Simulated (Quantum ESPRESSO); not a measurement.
# Neighbours in As, shell by shell

Arsenolamprite (As) (space group R3̄m, No. 166), a = 3.770 Å and c = 9.982 Å. The picture shows the structure after relaxing cell and atoms with LDA in Quantum ESPRESSO.

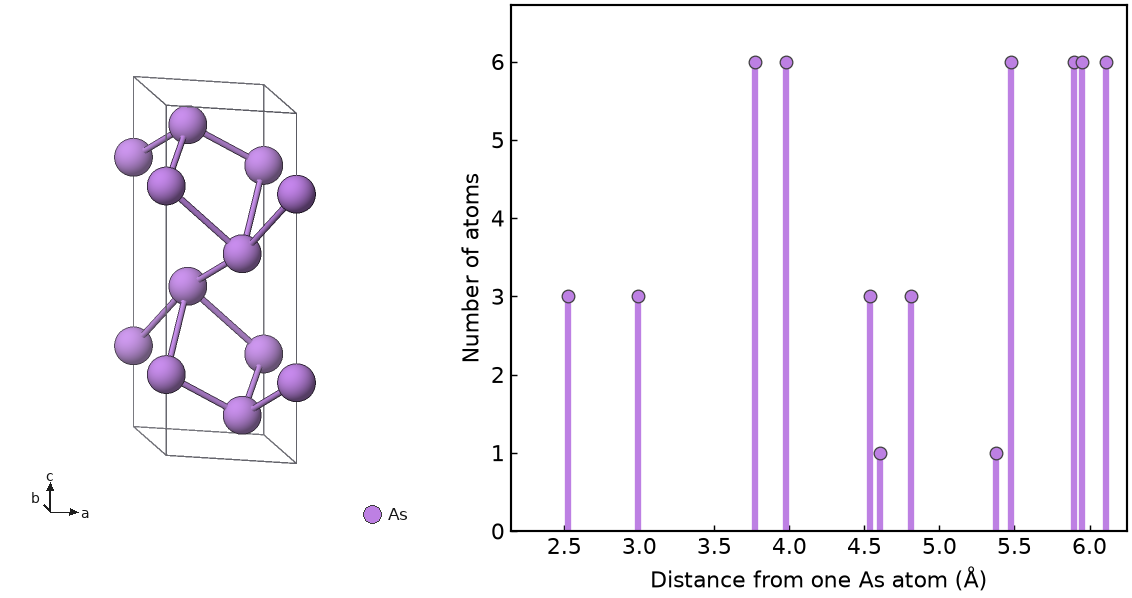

Counting outward from one As, the atoms come in shells: 3 As at 2.52 Å, 3 As at 2.99 Å, 6 As at 3.77 Å and 6 As at 3.98 Å. These are the distances at which a pair distribution function of the crystal peaks.

| distance (Å) | element | atoms |
| --- | --- | --- |
| 2.525 | As | 3 |
| 2.989 | As | 3 |
| 3.770 | As | 6 |
| 3.976 | As | 6 |
| 4.538 | As | 3 |
| 4.606 | As | 1 |
| 4.812 | As | 3 |
| 5.376 | As | 1 |
| 5.480 | As | 6 |
| 5.900 | As | 6 |
| 5.952 | As | 6 |
| 6.113 | As | 6 |

The run (Quantum ESPRESSO's pw.x, cell relaxation, LDA, As, 2 atoms, k-mesh 9×9×9, cutoff 612.3 eV) took 44 s on 4 MPI ranks of Intel Xeon at 2.30GHz, shared host.

[This study's Quantum ESPRESSO runs used version 7.5.]
